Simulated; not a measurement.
# Pulling apart: apex to apex contact, between Pd (111) faces with pyramids, part 7 of 7

Aim: conductance and force as the electrodes are drawn apart.

The experiment to be reproduced. The histogram of clean palladium break junctions peaks at about 1.8 G0 for a one-atom contact (Csonka et al., Phys. Rev. Lett. (2004), arXiv:cond-mat/0404538).

DFT PBE, plane waves, PAW; relaxation of a junction, electrodes held but for their tips (the session's first sound run).

So far, conductance of the junction (G₀): step 3 (transmission between the leads, displacement 0 Å) 2.15; step 9 (displacement 0.9 Å) 0.724; step 11 (displacement 1.2 Å) 0.338; step 13 (displacement 1.5 Å) 0.165; step 15 (displacement 1.9 Å) 0.0654.

## (16) Relaxation of the scattering region, displacement 2.4 Å

This step: DFT PBE, plane waves, PAW; relaxation of a junction, electrodes held but for their tips.

The electrodes are moved to a displacement of 2.4 Å, starting from the last relaxed geometry, with the added length put in thirds behind each tip atom and into one gap between the tips; the free atoms then relax.

The cell differs from the one that the last finished run ended in (c 24.562 → 25.062 Å).

input.yaml reads:

```yaml
crystal:
  lattice:
    - [8.3580021536, 0.0, 0.0]
    - [4.1790010768, 7.2382421899, 0.0]
    - [0.0, 0.0, 25.0617747831]
  atoms:
    - { symbol: Pd, position: [0.722222222, 0.722222222, 0.0] }
    - { symbol: Pd, position: [0.722222222, 0.055555556, 0.0] }
    - { symbol: Pd, position: [0.722222222, 0.388888889, 0.0] }
    - { symbol: Pd, position: [0.055555556, 0.722222222, 0.0] }
    - { symbol: Pd, position: [0.055555556, 0.055555556, 0.0] }
    - { symbol: Pd, position: [0.055555556, 0.388888889, 0.0] }
    - { symbol: Pd, position: [0.388888889, 0.722222222, 0.0] }
    - { symbol: Pd, position: [0.388888889, 0.055555556, 0.0] }
    - { symbol: Pd, position: [0.388888889, 0.388888889, 0.0] }
    - { symbol: Pd, position: [0.833333333, 0.833333333, 0.09076612] }
    - { symbol: Pd, position: [0.833333333, 0.166666667, 0.09076612] }
    - { symbol: Pd, position: [0.833333333, 0.5, 0.09076612] }
    - { symbol: Pd, position: [0.166666667, 0.833333333, 0.09076612] }
    - { symbol: Pd, position: [0.166666667, 0.166666667, 0.09076612] }
    - { symbol: Pd, position: [0.166666667, 0.5, 0.09076612] }
    - { symbol: Pd, position: [0.5, 0.833333333, 0.09076612] }
    - { symbol: Pd, position: [0.5, 0.166666667, 0.09076612] }
    - { symbol: Pd, position: [0.5, 0.5, 0.09076612] }
    - { symbol: Pd, position: [0.944444444, 0.944444444, 0.18153224] }
    - { symbol: Pd, position: [0.944444444, 0.277777778, 0.18153224] }
    - { symbol: Pd, position: [0.944444444, 0.611111111, 0.18153224] }
    - { symbol: Pd, position: [0.277777778, 0.944444444, 0.18153224] }
    - { symbol: Pd, position: [0.277777778, 0.277777778, 0.18153224] }
    - { symbol: Pd, position: [0.277777778, 0.611111111, 0.18153224] }
    - { symbol: Pd, position: [0.611111111, 0.944444444, 0.18153224] }
    - { symbol: Pd, position: [0.611111111, 0.277777778, 0.18153224] }
    - { symbol: Pd, position: [0.611111111, 0.611111111, 0.18153224] }
    - { symbol: Pd, position: [0.388058102, 0.388058102, 0.267026654] }
    - { symbol: Pd, position: [0.723883795, 0.388058102, 0.267026654] }
    - { symbol: Pd, position: [0.388058102, 0.723883795, 0.267026654] }
    - { symbol: Pd, position: [0.5, 0.5, 0.354674756] }
    - { symbol: Pd, position: [0.5, 0.5, 0.554559124] }
    - { symbol: Pd, position: [0.611941898, 0.611941898, 0.642207226] }
    - { symbol: Pd, position: [0.276116205, 0.611941898, 0.642207226] }
    - { symbol: Pd, position: [0.611941898, 0.276116205, 0.642207226] }
    - { symbol: Pd, position: [0.388888889, 0.388888889, 0.72770164] }
    - { symbol: Pd, position: [0.388888889, 0.722222222, 0.72770164] }
    - { symbol: Pd, position: [0.388888889, 0.055555556, 0.72770164] }
    - { symbol: Pd, position: [0.722222222, 0.388888889, 0.72770164] }
    - { symbol: Pd, position: [0.722222222, 0.722222222, 0.72770164] }
    - { symbol: Pd, position: [0.722222222, 0.055555556, 0.72770164] }
    - { symbol: Pd, position: [0.055555556, 0.388888889, 0.72770164] }
    - { symbol: Pd, position: [0.055555556, 0.722222222, 0.72770164] }
    - { symbol: Pd, position: [0.055555556, 0.055555556, 0.72770164] }
    - { symbol: Pd, position: [0.5, 0.5, 0.81846776] }
    - { symbol: Pd, position: [0.5, 0.833333333, 0.81846776] }
    - { symbol: Pd, position: [0.5, 0.166666667, 0.81846776] }
    - { symbol: Pd, position: [0.833333333, 0.5, 0.81846776] }
    - { symbol: Pd, position: [0.833333333, 0.833333333, 0.81846776] }
    - { symbol: Pd, position: [0.833333333, 0.166666667, 0.81846776] }
    - { symbol: Pd, position: [0.166666667, 0.5, 0.81846776] }
    - { symbol: Pd, position: [0.166666667, 0.833333333, 0.81846776] }
    - { symbol: Pd, position: [0.166666667, 0.166666667, 0.81846776] }
    - { symbol: Pd, position: [0.611111111, 0.611111111, 0.90923388] }
    - { symbol: Pd, position: [0.611111111, 0.944444444, 0.90923388] }
    - { symbol: Pd, position: [0.611111111, 0.277777778, 0.90923388] }
    - { symbol: Pd, position: [0.944444444, 0.611111111, 0.90923388] }
    - { symbol: Pd, position: [0.944444444, 0.944444444, 0.90923388] }
    - { symbol: Pd, position: [0.944444444, 0.277777778, 0.90923388] }
    - { symbol: Pd, position: [0.277777778, 0.611111111, 0.90923388] }
    - { symbol: Pd, position: [0.277777778, 0.944444444, 0.90923388] }
    - { symbol: Pd, position: [0.277777778, 0.277777778, 0.90923388] }
kpoints:
  mp_grid: { grid: [2, 2, 1] }
scf:
  occupations: { method: fermi_dirac, width: 0.1 }
hamiltonian:
  xc: pbe
relax:
  constraints:
    - { sites: [0, 1, 2, 3, 4, 5, 6, 7, 8, 9, 10, 11, 12, 13, 14, 15, 16, 17, 18, 19, 20, 21, 22, 23, 24, 25, 26, 35, 36, 37, 38, 39, 40, 41, 42, 43, 44, 45, 46, 47, 48, 49, 50, 51, 52, 53, 54, 55, 56, 57, 58, 59, 60, 61] }
  f_tol: 0.05
  max_steps: 45
```

Command:

```
> dft run input.yaml --threads 16 --pin off --max-ram 61440MiB --backend cuda --events-out ev --progress --plain --runs-dir out --max-vram 78GiB
```

Numbers of over 12 decimals in the logs are rounded to 6 here.

Output:

```text
[...]
Crystal: 62 atoms, lattice volume = 1516.168 Å³
Basis set: ecut = 420 eV, 29519 PW (Γ), exchange–correlation on 120×120×360 points (8 copies of the dense FFT grid, shifted against one another)
Bands: 670, of which v1, the nominal top of the filled ones, is band 558 counted from 1 (557 counted from 0)
Symmetry: 12 space group operations
[...]
k-points: 2 of 4
[...]
- { symbol: Pd, position: [0.722222, 0.388889, 0.0] }
    - { symbol: Pd, position: [0.055556, 0.722222, 0.0] }
    - { symbol: Pd, position: [0.055556, 0.055556, 0.0] }
    - { symbol: Pd, position: [0.055556, 0.388889, 0.0] }
    - { symbol: Pd, position: [0.388889, 0.722222, 0.0] }
    - { symbol: Pd, position: [0.388889, 0.055556, 0.0] }
[...]
- { symbol: Pd, position: [0.944444, 0.277778, 0.909234] }
    - { symbol: Pd, position: [0.277778, 0.611111, 0.909234] }
    - { symbol: Pd, position: [0.277778, 0.944444, 0.909234] }
    - { symbol: Pd, position: [0.277777778, 0.277778, 0.909234] }
[key lines of the parts left out:]
SCF converged after 4 iterations
```

It took 3.6 s on 1 × NVIDIA GB200 with 16 threads of Arm Neoverse V2, shared host; peak memory 1.6 GiB.

The largest force component on a free atom ends at 0.023 eV/Å, under the limit of 0.05. The apex atoms end 5.34 Å apart.

## (17) The series together

Times are for 1 × NVIDIA GB200 with 16 threads of Arm Neoverse V2, shared host. The series side by side:

```
no.  displacement (Å)  energy at zero smearing less the lowest (eV)   time  memory (GiB)
  1                 0                                             0  3.5 s           1.6
  2               0.3                                        0.2901  3.1 s           1.5
  3               0.6                                        0.5461  5.3 s           1.6
  4               0.9                                        0.6780  4.5 s           1.5
  5               1.2                                        0.7427  3.8 s           1.5
  6               1.5                                        0.7761  5.8 s           1.6
  7               1.9                                        0.7966  3.5 s           1.6
  8               2.4                                        0.8094  3.6 s           1.6
```

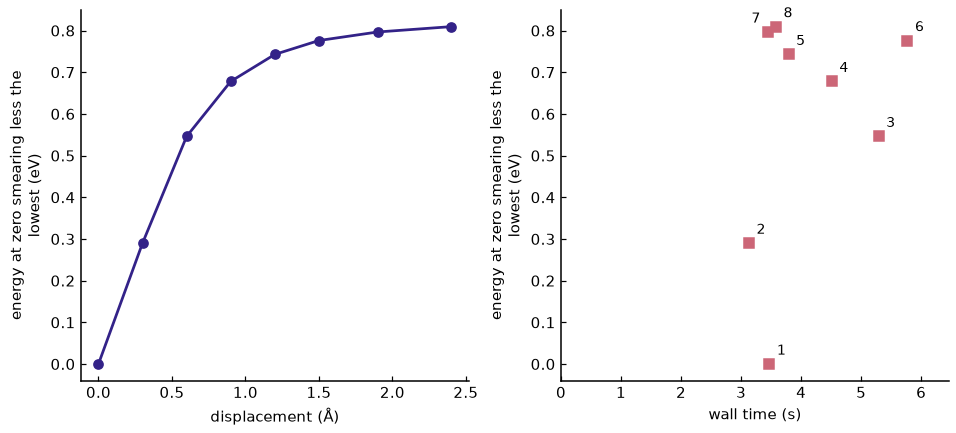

The series as plots; the last panel sets the first result against cost, with the runs numbered as in the table.

## (18) Transmission between the leads, displacement 2.4 Å

This step: DFT PBE, plane waves, PAW; transmission of a junction between electrodes.

The transmission is computed for this geometry in the same way.

input.yaml reads:

```yaml
crystal:
  lattice:
    - [8.3580021536, 0.0, 0.0]
    - [4.1790010768, 7.2382421899, 0.0]
    - [0.0, 0.0, 25.0617747831]
  atoms:
    - { symbol: Pd, position: [0.722222222, 0.722222222, 0.0] }
    - { symbol: Pd, position: [0.722222222, 0.055555556, 0.0] }
    - { symbol: Pd, position: [0.722222222, 0.388888889, 0.0] }
    - { symbol: Pd, position: [0.055555556, 0.722222222, 0.0] }
    - { symbol: Pd, position: [0.0555555557, 0.0555555557, 0.0] }
    - { symbol: Pd, position: [0.0555555557, 0.3888888887, 0.0] }
    - { symbol: Pd, position: [0.388888889, 0.722222222, 0.0] }
    - { symbol: Pd, position: [0.3888888887, 0.0555555557, 0.0] }
    - { symbol: Pd, position: [0.388888889, 0.388888889, 0.0] }
    - { symbol: Pd, position: [0.8333333333, 0.8333333333, 0.09076612] }
    - { symbol: Pd, position: [0.833333333, 0.166666667, 0.09076612] }
    - { symbol: Pd, position: [0.833333333, 0.5, 0.09076612] }
    - { symbol: Pd, position: [0.166666667, 0.833333333, 0.09076612] }
    - { symbol: Pd, position: [0.1666666667, 0.1666666667, 0.09076612] }
    - { symbol: Pd, position: [0.166666667, 0.5, 0.09076612] }
    - { symbol: Pd, position: [0.5, 0.833333333, 0.09076612] }
    - { symbol: Pd, position: [0.5, 0.166666667, 0.09076612] }
    - { symbol: Pd, position: [0.5, 0.5, 0.09076612] }
    - { symbol: Pd, position: [0.9444444443, 0.9444444443, 0.18153224] }
    - { symbol: Pd, position: [0.944444444, 0.277777778, 0.18153224] }
    - { symbol: Pd, position: [0.9444444443, 0.6111111113, 0.18153224] }
    - { symbol: Pd, position: [0.277777778, 0.944444444, 0.18153224] }
    - { symbol: Pd, position: [0.277777778, 0.277777778, 0.18153224] }
    - { symbol: Pd, position: [0.277777778, 0.611111111, 0.18153224] }
    - { symbol: Pd, position: [0.6111111113, 0.9444444443, 0.18153224] }
    - { symbol: Pd, position: [0.611111111, 0.277777778, 0.18153224] }
    - { symbol: Pd, position: [0.611111111, 0.611111111, 0.18153224] }
    - { symbol: Pd, position: [0.3880411525, 0.3880411525, 0.2669808894] }
    - { symbol: Pd, position: [0.723917695, 0.3880411525, 0.2669808894] }
    - { symbol: Pd, position: [0.3880411525, 0.723917695, 0.2669808894] }
    - { symbol: Pd, position: [0.5, 0.5, 0.3479970892] }
    - { symbol: Pd, position: [0.5, 0.5, 0.5612367908] }
    - { symbol: Pd, position: [0.6119588475, 0.6119588475, 0.6422529906] }
    - { symbol: Pd, position: [0.276082305, 0.6119588475, 0.6422529906] }
    - { symbol: Pd, position: [0.6119588475, 0.276082305, 0.6422529906] }
    - { symbol: Pd, position: [0.388888889, 0.388888889, 0.72770164] }
    - { symbol: Pd, position: [0.388888889, 0.722222222, 0.72770164] }
    - { symbol: Pd, position: [0.3888888887, 0.0555555557, 0.72770164] }
    - { symbol: Pd, position: [0.722222222, 0.388888889, 0.72770164] }
    - { symbol: Pd, position: [0.722222222, 0.722222222, 0.72770164] }
    - { symbol: Pd, position: [0.722222222, 0.055555556, 0.72770164] }
    - { symbol: Pd, position: [0.0555555557, 0.3888888887, 0.72770164] }
    - { symbol: Pd, position: [0.055555556, 0.722222222, 0.72770164] }
    - { symbol: Pd, position: [0.0555555557, 0.0555555557, 0.72770164] }
    - { symbol: Pd, position: [0.5, 0.5, 0.81846776] }
    - { symbol: Pd, position: [0.5, 0.833333333, 0.81846776] }
    - { symbol: Pd, position: [0.5, 0.166666667, 0.81846776] }
    - { symbol: Pd, position: [0.833333333, 0.5, 0.81846776] }
    - { symbol: Pd, position: [0.8333333333, 0.8333333333, 0.81846776] }
    - { symbol: Pd, position: [0.833333333, 0.166666667, 0.81846776] }
    - { symbol: Pd, position: [0.166666667, 0.5, 0.81846776] }
    - { symbol: Pd, position: [0.166666667, 0.833333333, 0.81846776] }
    - { symbol: Pd, position: [0.1666666667, 0.1666666667, 0.81846776] }
    - { symbol: Pd, position: [0.611111111, 0.611111111, 0.90923388] }
    - { symbol: Pd, position: [0.6111111113, 0.9444444443, 0.90923388] }
    - { symbol: Pd, position: [0.611111111, 0.277777778, 0.90923388] }
    - { symbol: Pd, position: [0.9444444443, 0.6111111113, 0.90923388] }
    - { symbol: Pd, position: [0.9444444443, 0.9444444443, 0.90923388] }
    - { symbol: Pd, position: [0.944444444, 0.277777778, 0.90923388] }
    - { symbol: Pd, position: [0.277777778, 0.611111111, 0.90923388] }
    - { symbol: Pd, position: [0.277777778, 0.944444444, 0.90923388] }
    - { symbol: Pd, position: [0.277777778, 0.277777778, 0.90923388] }
kpoints:
  mp_grid: { grid: [4, 4, 1] }
scf:
  occupations: { method: fermi_dirac, width: 0.1 }
hamiltonian:
  xc: pbe
output:
  transmission:
    leads: [[53, 0]]
    e_range: [-0.42, 0.42]
    de: 0.035
    kmesh: [4, 4]
  write_potential: true
  write_density: true
  volumetric_format: npy
```

Output:

```text
[...]
Crystal: 62 atoms, lattice volume = 1516.168 Å³
Basis set: ecut = 420 eV, 29519 PW (Γ)
Bands: 670, of which v1, the nominal top of the filled ones, is band 558 counted from 1 (557 counted from 0)
Symmetry: 12 space group operations
[...]
k-points: 4 of 16
[...]
transmission: 160 of 160 steps passed
[...]
SCF converged after 13 iterations
[...]
--- Transmission ---
  basis      : 517 plane waves across, 40 finite elements along
  points     : 4, standing for a mesh of 4 x 4
  on the GPU : 4 of these points
[...]
filled         : 45.2 meV over the level at which it is neutral
    channels       : 1.056250e1 a spin
[...]
junction   : crystal 0 to crystal 0, -0.44 to 22.35 Å
    transmission   : 2.262496e-2 a spin
[...]
resistance     : 3.5853e-1 Ω µm² beyond half of each lead's own
```

Elapsed: 98 s, on 1 × NVIDIA GB200 with 16 threads; peak memory 6.6 GiB.

The conductance is 0.0217 G₀. The conductance is 0.33 times that of the last run that gave one. The lead's Hamiltonian steps by 59.0 meV, which the program calls too much for a lead. The largest term of the program's error estimate is 220 %, from band edges of the leads and from resonances.

## (19) Comparing the runs

Times are for 1 × NVIDIA GB200 with 16 threads of Arm Neoverse V2, shared host. The runs compared:

```csv
no.,displacement (Å),conductance at 300 K (G₀),time,memory (GiB)
1,0,2.151,4.8 min,10
2,0.3,2.038,99 s,6.6
3,0.6,1.510,1.8 min,6.1
4,0.9,0.7242,1.7 min,6.5
5,1.2,0.3377,1.7 min,6.5
6,1.5,0.1648,1.7 min,6.3
7,1.9,0.06542,97 s,6.5
8,2.4,0.02174,98 s,6.6
```

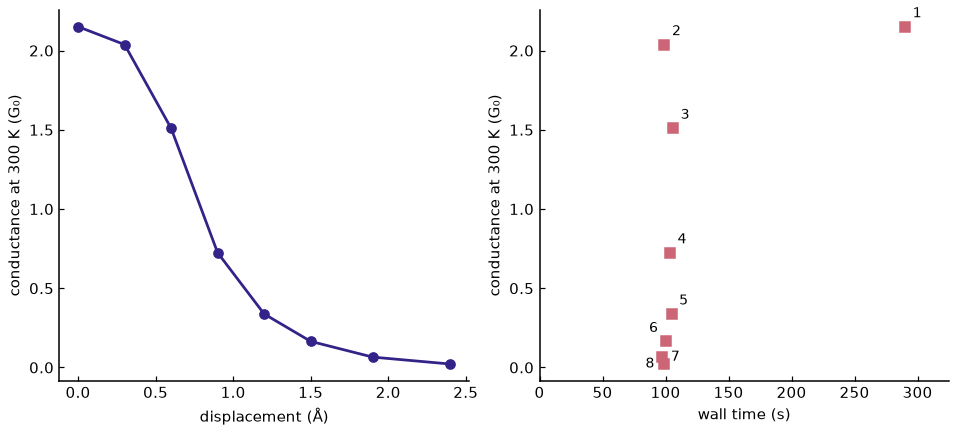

The series as plots; the last panel sets the first result against cost, with the runs numbered as in the table.

The runs together. Transmission against energy, zero at the Fermi level:

| energy (eV) | 0 | 0.3 | 0.9 | 1.2 | 1.9 | 2.4 |
| --- | --- | --- | --- | --- | --- | --- |
| -0.420 | 2.07 | 1.61 | 0.212 | 0.101 | 0.0194 | 0.00625 |
| -0.350 | 2.62 | 1.93 | 0.279 | 0.134 | 0.0258 | 0.00830 |
| -0.315 | 2.62 | 2.35 | 0.338 | 0.160 | 0.0300 | 0.00949 |
| -0.280 | 2.58 | 2.42 | 0.455 | 0.211 | 0.0382 | 0.0118 |
| -0.175 | 2.54 | 2.52 | 0.554 | 0.238 | 0.0410 | 0.0128 |
| -0.105 | 2.54 | 2.56 | 0.632 | 0.260 | 0.0423 | 0.0131 |
| -0.035 | 2.03 | 2.03 | 0.837 | 0.342 | 0.0554 | 0.0174 |
| 0.000 | 2.17 | 2.12 | 0.745 | 0.354 | 0.0684 | 0.0226 |
| 0.035 | 2.17 | 1.97 | 0.602 | 0.325 | 0.0723 | 0.0249 |
| 0.105 | 1.98 | 1.46 | 0.622 | 0.354 | 0.0831 | 0.0291 |
| 0.175 | 1.16 | 1.02 | 0.550 | 0.346 | 0.0921 | 0.0337 |
| 0.280 | 0.994 | 0.939 | 0.536 | 0.345 | 0.0967 | 0.0363 |
| 0.350 | 0.977 | 0.921 | 0.525 | 0.339 | 0.0969 | 0.0369 |
| 0.420 | 0.961 | 0.904 | 0.508 | 0.328 | 0.0948 | 0.0365 |

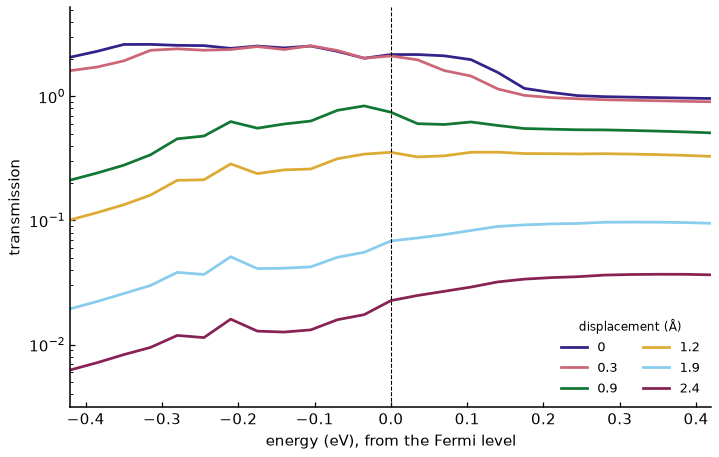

Transmission, plotted against energy.

## (20) Results

| Property | Result |
| --- | --- |
| conductance at 0 Å | 2.15 G₀ |
| conductance at 0.3 Å | 2.04 G₀ |
| conductance at 0.6 Å | 1.51 G₀ |
| conductance at 0.9 Å | 0.724 G₀ |
| conductance at 1.2 Å | 0.338 G₀ |
| conductance at 1.5 Å | 0.165 G₀ |
| conductance at 1.9 Å | 0.0654 G₀ |
| conductance at 2.4 Å | 0.0217 G₀ |
| largest mean force between two steps, from the relaxed energies | 1.55 nN |
| conductance of the contact, histogram peak, measured | 1.8 G₀ (Csonka et al., Phys. Rev. Lett. (2004), arXiv:cond-mat/0404538) |

What this shows: The computed conductance ahead of the peak force of 2.2 G₀ stands against 1.8 G₀ measured, 1.2 times the nearest measured value. One ideal geometry is set against a histogram over many junctions. Along the trace the conductance goes from 2.15 G₀ to 0.0217 G₀. The mean force, from the relaxations' energies at zero smearing, peaks at 1.55 nN between 0 and 0.3 Å and falls to 0.04 nN by the last step, so the contact gives way after its peak and the current then tunnels. Over the last step the conductance falls by a factor 3.0 while the apex atoms part by 0.50 Å, or 2.2 per Å; vacuum tunnelling through a barrier of 4 to 5 eV gives about 2 per Å. From the first step to the last, the distance that grows most is that between the two tip atoms, from 2.62 to 5.34 Å. The largest force falls in the first interval, so the trace may begin past the contact's plateau. Only 8 atoms are free, and every relaxation keeps 12 symmetry operations or more, which bars some slips and sideways moves. On the relaxations' thin mesh such forces are good to some tenths of a nN. Each step is relaxed from the one before without thermal motion; a real trace also samples thermal rearrangements. Transport is coherent and elastic here: the atoms are frozen, so scattering by vibrations plays no part. The free region is short: held atoms still bear up to 0.5 eV/Å after a relaxation. In 8 runs the program finds the step of the lead's Hamiltonian too large, so longer leads may change the transmission. One term of the program's error estimate for a conductance, of a junction or of the perfect wire, reaches 220 % in this session. A junction with open d shells ran without spin, and none was tried there; atoms at the junction may want a moment.

[Logs are printed without paths, hosts, clocks, repeated set-up lines and the standing remarks that a program may print on its own settings, such as how far it seeks lower states.]

[Hosts, paths, dates, database ids (printed as entryN), source tags and the programs' standing remarks are cut or masked in the printed files.]
